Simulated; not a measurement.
# Single-point calculation, with input and output: Li5N2 (charge −1)

The run: single-point calculation of Li5N2, charge −1. Method and program: RKS r2SCAN-D4/def2-TZVPD.

The geometry comes from this level: B3LYP-D4/def2-TZVP.

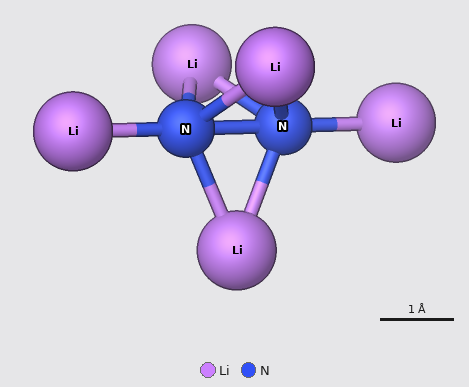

**Figure 1.** The structure (ball-and-stick view, seen at a tilt). Sticks mark near contacts. Bond lengths as drawn: Li–N 1.68 to 1.85 Å and N–N 1.46 Å.

**Key numbers**

- outcome: converged
- total energy: −4003.3158 eV
- mean-field energy: −4003.2955 eV
- dispersion energy: −0.0203 eV
- SCF solution under orbital rotations: stable
- HOMO: 0.54 eV
- LUMO: 0.87 eV
- hardware: 4 threads of Arm Neoverse V2, 23 GiB of memory available, shared host
- wall time: 3.1 s (CPU time 11 s)
- peak memory: 0.23 GiB

The highest filled orbital lies above zero: either the extra electron isn't bound at this level, or the self-interaction error of the functional lifts the level.

**Input file**
```yaml
crystal:
  periodic: [false, false, false]
  atoms:
    - {symbol: Li, position_ang: [0.365603, 0.097065, 1.651821]}
    - {symbol: Li, position_ang: [2.324990, 0.362314, -0.534578]}
    - {symbol: Li, position_ang: [0.050204, -1.498367, -0.793649]}
    - {symbol: Li, position_ang: [-0.415863, 1.401163, -0.858615]}
    - {symbol: Li, position_ang: [-2.324775, -0.360473, 0.536646]}
    - {symbol: N, position_ang: [0.701495, 0.108270, -0.162499]}
    - {symbol: N, position_ang: [-0.701653, -0.109972, 0.160872]}
basis:
  gaussian: {orbitals: def2-TZVPD, initial_orbitals: start.molden}
total_charge: -1
hamiltonian: {xc: r2scan, dispersion: d4}
scf: {omitted_lower_state_checks: [starts]}
output: {orbitals: {seedname: orbitals}}
```

Launch command:
```bash
dft run in.yaml --threads 4 --pin off --events-out ev --progress --plain --max-ram 3916MiB
```

**Output**
```
Functional definition: r2SCAN
  name "r2SCAN"
  cite "Furness, Kaplan, Ning, Perdew & Sun, J. Phys. Chem. Lett. 11, 8208 (2020) doi:10.1021/acs.jpclett.0c02405"
  cite "Furness, Kaplan, Ning, Perdew & Sun, J. Phys. Chem. Lett. 11, 9248 (2020) doi:10.1021/acs.jpclett.0c03077"
  parent r2scan
  parameter k0 = 0.174
  parameter k1 = 0.065
  parameter a1 = 4.9479
  exchange = r2scan_x(k0 = k0, k1 = k1, a1 = a1)
  correlation = r2scan_c
these checks for a lower state are left out or cut short: starts
1183 factors; their error is unknown
mean field evaluation 1: about -4003.2444 eV, gradient 5.2e0 eV
mean field evaluation 2: about -4003.2951 eV, gradient 9.3e-2 eV
mean field evaluation 4: about -4003.2954 eV, gradient 5.3e-4 eV
mean field -4003.29544704 eV, -147.1183941476 hartree, gradient 1.3e-5 eV, S^2 0.000000; 0 other end points of the search recorded, 0 dependent functions left out
reference -4003.29545723 eV, -147.1183945220 hartree; 15, 15 occupied and 144, 144 virtual orbitals, 1183 factors
Total energy: -4003.31578806 eV, -147.1191416664 hartree
Checks for a lower state left out: starts
```

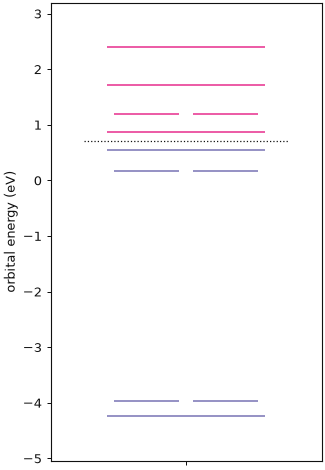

**Figure 2.** Orbital energies near the frontier; the dotted line parts filled from empty levels, and levels within 0.02 eV of each other stand side by side. Highest filled 0.54 eV, lowest empty 0.87 eV, 0.33 eV apart.
